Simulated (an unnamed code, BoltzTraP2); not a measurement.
# How the level of theory moves the band edges of Bi2Se3

Wanted: gap, extrema and masses of Bi2Se3 under several levels of theory at one cell.

Program: the unnamed code. Level of theory: DFT PBEsol, scalar-relativistic, plane waves, PAW, in the first sound run; inputs show where later runs differ. Results are calculated unless marked as measured.

**Measured values to reproduce.**

For Bi2Se3, rhombohedral alpha (bulk crystal), “Pressure-induced phase transition in Bi2Se3 at 3 GPa: electronic topological transition or not?” (2016, arxiv:1602.05854) quotes earlier work: band gap (bulk band gap, quoted from earlier experiment) about 0.35 eV [literature value quoted in passing; method, temperature and doping not given].

For Bi2Se3, rhombohedral tetradymite type (quoted from earlier work), “Nuclear magnetic resonance as a probe of electronic states of Bi2Se3” (2013, arxiv:1304.6768) quotes earlier work: effective mass (conduction electron effective mass from ARPES) 0.19 m0 [literature ARPES value used as input to the Pauli susceptibility; sample doping and …].

Most raw output is cut from this account.

### Step 1. The starting structure

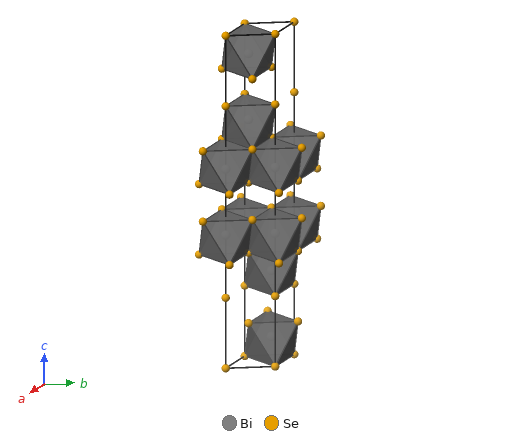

Start, viewed slightly off an axis; bismuth grey, selenium orange. This picture shows the conventional cell, with its axes. Bonds to atoms that aren't drawn are left out. Some periodic images of atoms are drawn too.

### Step 2. Run at the given cell

The cell keeps its given size, so that the results do not carry the functional's error in volume. The ions relax in it.

input.yaml

```yaml
crystal:
  lattice:
    - [2.0715, 1.195981, 9.545333]
    - [-2.0715, 1.195981, 9.545333]
    - [0.0, -2.391962, 9.545333]
  atoms:
    - { symbol: Bi, position: [0.4008, 0.4008, 0.4008] }
    - { symbol: Bi, position: [0.5992, 0.5992, 0.5992] }
    - { symbol: Se, position: [1.0, 0.0, 0.0] }
    - { symbol: Se, position: [0.2117, 0.2117, 0.2117] }
    - { symbol: Se, position: [0.7883, 0.7883, 0.7883] }
kpoints:
  mp_grid: { grid: [12, 12, 12] }
hamiltonian:
  xc: pbesol
scf:
  occupations: { method: gaussian, width: 0.01 }
output:
  forces: true
  stress: true
  eigenvalues: true
  populations: true
  write_density: true
  write_potential: true
  elf: true
  volumetric_format: npy
relax:
  adjacent_minimum: "off"
  f_tol: 0.001
  max_steps: 60
```

The run is started by

```bash
$ dft run input.yaml --threads 4 --pin off --max-ram 16384MiB --backend cpu --events-out ev --progress --plain --runs-dir out
```

Wall time 71 s (4 threads of Arm Neoverse V2, shared host); peak memory 1.1 GiB; 4.7 min of CPU time.

Step by step:

```
step  energy less that of the first step (eV)  largest force component (eV/Å)
   1                                   0.0000                          0.1517
   2                                   0.0025                          0.2258
   3                                  -0.0026                          0.0022
   4                                  -0.0026                          0.0004
```

Relaxation step 2 was tried and not accepted.

The run keeps the 12 symmetry operations that it works with, so distortions that break them were not tested.

The atoms that moved most (Å):

```
atom     dx     dy      dz  length
 Bi1  0.000  0.000  -0.020   0.020
 Bi2  0.000  0.000   0.020   0.020
 Se4  0.000  0.000   0.010   0.010
 Se5  0.000  0.000  -0.010   0.010
```

Numbers from this step:

| Item | Value |
| --- | --- |
| free energy | -40758.5137 eV |
| pressure | -0.2735 GPa |
| energy per atom | -8151.7027 eV |
| volume per atom | 28.38 Å³ |
| VBM k | 0, 0, 0 |
| CBM k | 0, 0, 0 |
| gap on the ground-state mesh | 0.1272 eV |
| direct gap on the ground-state mesh | 0.1272 eV |

The relaxation ends 0.5 meV an atom lower, with a largest force component of 3.5e-4 eV/Å.

### Step 3. Curvature at the band edges

Central differences along 13 directions give the curvature at each extremum. Two step lengths are used, which the caption names.

input.yaml

```yaml
crystal:
  lattice:
    - [2.0714999284, 1.1959810413, 9.545333]
    - [-2.0714999284, 1.1959810413, 9.545333]
    - [0.0, -2.3919620826, 9.545333]
  atoms:
    - { symbol: Bi, position: [0.4000915469, 0.4000915469, 0.4000915469] }
    - { symbol: Bi, position: [0.5999084531, 0.5999084531, 0.5999084531] }
    - { symbol: Se, position: [1.0, 0.0, 0.0] }
    - { symbol: Se, position: [0.2120380909, 0.2120380909, 0.2120380909] }
    - { symbol: Se, position: [0.7879619091, 0.7879619091, 0.7879619091] }
kpoints:
  mp_grid: { grid: [12, 12, 12] }
hamiltonian:
  xc: pbesol
scf:
  occupations: { method: gaussian, width: 0.01 }
  n_extra_bands: 11
output:
  eigenvalues: true
  eigenstates:
    kpoints:
      - [0.0, 0.0, 0.0]
      - [0.002637516, -0.002637516, 0.0]
      - [0.00152277, 0.00152277, -0.003045541]
      - [0.012153495, 0.012153495, 0.012153495]
      - [0.002941766, -0.000788244, -0.002153522]
      - [0.000788244, -0.002941766, 0.002153522]
      - [0.010458824, 0.006728814, 0.008593819]
      - [-0.006728814, -0.010458824, -0.008593819]
      [... 257 more points cut here ...]
checkpoint:
  read: start.run
  write: ck
  compress: false
  write_wavefunctions: false
  write_every: 100000
```

It took 28 s on 4 threads; peak memory 1.1 GiB; 1.8 min of CPU time.

Numbers from this step:

* gap: 0.1272 eV
* least direct gap at the extrema: 0.1272 eV

Principal masses from central differences at 0.008 and 0.03 1/Å; none where several bands meet, where no mass tensor could be fitted or where the gap at the point is too small for a parabola; further search points (duplicates, points on the flank of a listed extremum, points without a mass tensor) are left out. Band extrema:

```
      band             point      k1      k2      k3  valleys in the zone  degeneracy  E - E_VBM (eV)  direct gap there (eV)  m1 (m_e)  m2 (m_e)  m3 (m_e)  DOS mass of one valley (m_e)  conductivity mass (m_e)  non-parabolicity (1/eV)
conduction                 Γ       0       0       0                    1           1          0.1272                 0.1272    0.0873    0.0898    0.0898                         0.089                    0.089                      3.6
conduction  (0.18,0.18,0.48)  0.1823  0.1823  0.4849                    6           1          0.7584                  1.075     0.106     0.156     0.565                         0.211                    0.171                      1.2
conduction                 L       0       0    -0.5                    3           1          0.7912                  1.353    0.0963     0.156       3.9                         0.388                    0.176                     0.98
   valence                 Γ       0       0       0                    1           1               0                 0.1272    0.0869     0.151     0.151                         0.126                    0.121                      5.7
```

The refined gap is 0.127 eV, within a few meV of the value on the ground-state mesh. Spin–orbit coupling is left out, and with these heavy atoms it can move the edges and change the masses.

### Step 4. Ground state, PBE with spin–orbit coupling

This step: DFT PBE, spin-orbit coupling, plane waves, PAW (unnamed code).

input.yaml, the sections that differ from step 3:

```yaml
hamiltonian:
  xc: pbe
  pseudopotentials: { kind: paw_fr }
scf:
  occupations: { method: gaussian, width: 0.01 }
output:
  forces: true
  stress: true
  eigenvalues: true
  populations: true
magnetization:
  noncollinear: true
  spin_orbit: true
# crystal, kpoints: as in step 3
# checkpoint: removed
```

Elapsed: 2.2 min, on 4 threads; peak memory 3.4 GiB.

This step gave:

```
free energy                         : -41285.9819 eV
pressure                            : 2.972 GPa
energy per atom                     : -8257.1964 eV
VBM k                               : 0.25, 0.3333, 0.3333
gap on the ground-state mesh        : 0.2509 eV
direct gap on the ground-state mesh : 0.3665 eV
```

Between step 3 and this run (PBE spin-orbit and other band count) the value for the gap on the ground-state mesh moves from 0.127 eV to 0.251 eV.

### Step 5. Curvature at the band edges, PBE with spin–orbit coupling

input.yaml, the sections that differ from step 4:

```yaml
scf:
  occupations: { method: gaussian, width: 0.01 }
  n_extra_bands: 22
output:
  eigenvalues: true
  eigenstates:
    kpoints:
      - [0.0, 0.0, 0.0]
      - [0.002637516, -0.002637516, 0.0]
      - [0.00152277, 0.00152277, -0.003045541]
      - [0.012153495, 0.012153495, 0.012153495]
      - [0.002941766, -0.000788244, -0.002153522]
      - [0.000788244, -0.002941766, 0.002153522]
      - [0.010458824, 0.006728814, 0.008593819]
      - [-0.006728814, -0.010458824, -0.008593819]
      [... 204 more points cut here ...]
checkpoint:
  read: start.run
  write: ck
  compress: false
  write_wavefunctions: false
  write_every: 100000
# crystal, kpoints, hamiltonian, magnetization: as in step 4
```

Elapsed: 5 min, on 4 threads; peak memory 3.5 GiB.

This step gave:

* gap: 0.2471 eV
* valence splittings: 0.4717, 0.95 eV below the top, at the valence-band maximum
* least direct gap at the extrema: 0.3665 eV

Principal masses from central differences at 0.008 and 0.03 1/Å; none where several bands meet, where no mass tensor could be fitted or where the gap at the point is too small for a parabola. Band extrema:

```
      band             point      k1      k2       k3  valleys in the zone  degeneracy  E - E_VBM (eV)  direct gap there (eV)  m1 (m_e)  m2 (m_e)  m3 (m_e)  DOS mass of one valley (m_e)  conductivity mass (m_e)  non-parabolicity (1/eV)
conduction                 Γ       0       0        0                    1           2          0.2471                 0.3665      1.05      1.06      1.33                          1.14                     1.13                        -
conduction     (0,0.42,0.58)       0  0.4188  -0.4188                    6           2           1.113                   1.39     0.146      0.29      0.83                         0.328                    0.261                        -
   valence  (0.28,0.38,0.38)  0.2848  0.3756   0.3756                    6           2               0                  0.392     0.102     0.155     0.803                         0.234                    0.172                      3.3
   valence  (0.24,0.24,0.49)   0.239   0.239   0.4912                    6           2          -0.017                 0.6652     0.141     0.164      1.22                         0.305                    0.214                        -
```

The gap goes from 0.13 eV at the first level to 0.25 eV.

### Step 6. Ground state, BLYP

This step: DFT BLYP, scalar-relativistic, plane waves, PAW (unnamed code).

input.yaml, the sections that differ from step 5:

```yaml
hamiltonian:
  xc: blyp
scf:
  occupations: { method: gaussian, width: 0.01 }
output:
  forces: true
  stress: true
  eigenvalues: true
  populations: true
# crystal, kpoints: as in step 5
# magnetization: removed
# checkpoint: removed
```

The job ended after 17 s (4 threads; peak memory 1.1 GiB).

Numbers from this step:

| Quantity | Value |
| --- | --- |
| free energy | -41292.7228 eV |
| pressure | 6.339 GPa |
| energy per atom | -8258.5446 eV |
| VBM k | 0, 0, 0 |
| gap on the ground-state mesh | 0.2576 eV |
| direct gap on the ground-state mesh | 0.2576 eV |

Between step 3 and this run (BLYP and other band count) the value for the gap on the ground-state mesh moves from 0.127 eV to 0.258 eV.

### Step 7. Effective masses, BLYP

The geometry of step 3 again, with the functional changed.

input.yaml, the sections that differ from step 6:

```yaml
scf:
  occupations: { method: gaussian, width: 0.01 }
  n_extra_bands: 11
output:
  eigenvalues: true
  eigenstates:
    kpoints:
      - [0.0, 0.0, 0.0]
      - [0.002637516, -0.002637516, 0.0]
      - [0.00152277, 0.00152277, -0.003045541]
      - [0.012153495, 0.012153495, 0.012153495]
      - [0.002941766, -0.000788244, -0.002153522]
      - [0.000788244, -0.002941766, 0.002153522]
      - [0.010458824, 0.006728814, 0.008593819]
      - [-0.006728814, -0.010458824, -0.008593819]
      [... 257 more points cut here ...]
checkpoint:
  read: start.run
  write: ck
  compress: false
  write_wavefunctions: false
  write_every: 100000
# crystal, kpoints, hamiltonian: as in step 6
```

Total energies of two functionals don't compare.

Elapsed: 25 s, on 4 threads; peak memory 1.1 GiB.

This step gave:

```yaml
gap: 0.2576 eV
least_direct_gap_at_the_extrema: 0.2576 eV
```

Principal masses from central differences at 0.008 and 0.03 1/Å; none where several bands meet, where no mass tensor could be fitted or where the gap at the point is too small for a parabola; further search points (duplicates, points on the flank of a listed extremum, points without a mass tensor) are left out. Band extrema:

```
      band             point      k1      k2      k3  valleys in the zone  degeneracy  E - E_VBM (eV)  direct gap there (eV)  m1 (m_e)  m2 (m_e)  m3 (m_e)  DOS mass of one valley (m_e)  conductivity mass (m_e)  non-parabolicity (1/eV)
conduction                 Γ       0       0       0                    1           1          0.2576                 0.2576       0.1       0.1     0.166                         0.118                    0.115                      2.1
conduction  (0.18,0.18,0.49)  0.1846  0.1846  0.4915                    6           1           0.852                  1.175     0.113     0.169     0.639                          0.23                    0.184                      1.2
conduction                 L       0       0    -0.5                    3           1          0.8892                  1.435     0.103     0.167      5.08                         0.444                    0.189                     0.99
   valence                 Γ       0       0       0                    1           1               0                 0.2576     0.156     0.156     0.163                         0.158                    0.158                        -
```

The gap goes from 0.13 eV at the first level to 0.26 eV.

### Step 8. Ground state, r2SCAN

The same cell under r2SCAN, with the cutoff that its files recommend.

This step: DFT r2SCAN, scalar-relativistic, plane waves, PAW (unnamed code).

input.yaml, the sections that differ from step 7:

```yaml
hamiltonian:
  xc: r2scan
scf:
  occupations: { method: gaussian, width: 0.01 }
output:
  forces: true
  stress: true
  eigenvalues: true
  populations: true
# crystal, kpoints: as in step 7
# checkpoint: removed
```

The job ended after 34 s (4 threads; peak memory 1.5 GiB).

Numbers from this step:

- free energy: -41258.5964 eV
- pressure: 1.444 GPa
- energy per atom: -8251.7193 eV
- gap on the ground-state mesh: 0.4768 eV
- direct gap on the ground-state mesh: 0.4768 eV

Against step 6 (now r2SCAN and cutoff 500 eV), the gap on the ground-state mesh goes from 0.258 to 0.477 eV and the pressure goes from 6.34 GPa to 1.44 GPa.

### Step 9. Effective masses, r2SCAN

Against step 7, at the same geometry, the functional and the cutoff change.

input.yaml, the sections that differ from step 8:

```yaml
scf:
  occupations: { method: gaussian, width: 0.01 }
  n_extra_bands: 11
output:
  eigenvalues: true
  eigenstates:
    kpoints:
      - [0.0, 0.0, 0.0]
      - [0.002637516, -0.002637516, 0.0]
      - [0.00152277, 0.00152277, -0.003045541]
      - [0.012153495, 0.012153495, 0.012153495]
      - [0.002941766, -0.000788244, -0.002153522]
      - [0.000788244, -0.002941766, 0.002153522]
      - [0.010458824, 0.006728814, 0.008593819]
      - [-0.006728814, -0.010458824, -0.008593819]
      [... 257 more points cut here ...]
checkpoint:
  read: start.run
  write: ck
  compress: false
  write_wavefunctions: false
  write_every: 100000
# crystal, kpoints, hamiltonian: as in step 8
```

The cutoff isn't typed and follows the default for these files.

The job ended after 50 s (4 threads; peak memory 1.5 GiB; 3.3 min of CPU time).

Numbers from this step:

| Property | Result |
| --- | --- |
| gap | 0.4768 eV |
| least direct gap at the extrema | 0.4768 eV |

Principal masses from central differences at 0.008 and 0.03 1/Å; none where several bands meet, where no mass tensor could be fitted or where the gap at the point is too small for a parabola; further search points (duplicates, points on the flank of a listed extremum, points without a mass tensor) are left out. Band extrema:

```
      band             point      k1      k2      k3  valleys in the zone  degeneracy  E - E_VBM (eV)  direct gap there (eV)  m1 (m_e)  m2 (m_e)  m3 (m_e)  DOS mass of one valley (m_e)  conductivity mass (m_e)  non-parabolicity (1/eV)
conduction                 Γ       0       0       0                    1           1          0.4768                 0.4768      0.11      0.11     0.289                         0.152                    0.139                      1.4
conduction  (0.18,0.18,0.49)  0.1816  0.1816  0.4913                    6           1           1.078                  1.419     0.119     0.186     0.719                         0.252                    0.198                        1
conduction                 L       0       0    -0.5                    3           1             1.1                   1.69     0.106     0.183      4.06                         0.429                    0.198                     0.93
   valence                 Γ       0       0       0                    1           1               0                 0.4768     0.157     0.157      0.27                         0.188                    0.183                        -
```

The gap goes from 0.13 eV at the first level to 0.48 eV.

### Step 10. Self-consistent run, PBE

The same cell under PBE, so that only the level of theory changes.

This step: DFT PBE, scalar-relativistic, plane waves, PAW (unnamed code).

input.yaml, the sections that differ from step 9:

```yaml
hamiltonian:
  xc: pbe
scf:
  occupations: { method: gaussian, width: 0.01 }
output:
  forces: true
  stress: true
  eigenvalues: true
  populations: true
# crystal, kpoints: as in step 9
# checkpoint: removed
```

It took 16 s on 4 threads; peak memory 1.1 GiB; 62 s of CPU time.

Numbers from this step:

```yaml
free_energy: -41202.2136 eV
pressure: 2.593 GPa
energy_per_atom: -8240.4427 eV
gap_on_the_ground_state_mesh: 0.2055 eV
direct_gap_on_the_ground_state_mesh: 0.2055 eV
```

Against step 8 (now PBE and cutoff 420 eV), the gap on the ground-state mesh goes from 0.477 to 0.205 eV and the pressure goes from 1.44 GPa to 2.59 GPa.

(Continued in part 2 of 2.)

[Launcher and loader lines and one remark on files are left out of these logs.]

[Logs are printed without paths, hosts, clocks, repeated set-up lines and the standing remarks that a program may print on its own settings, such as how far it seeks lower states.]

[Hosts, paths, dates, database ids (printed as entryN), source tags and the programs' standing remarks are cut or masked in the printed files.]
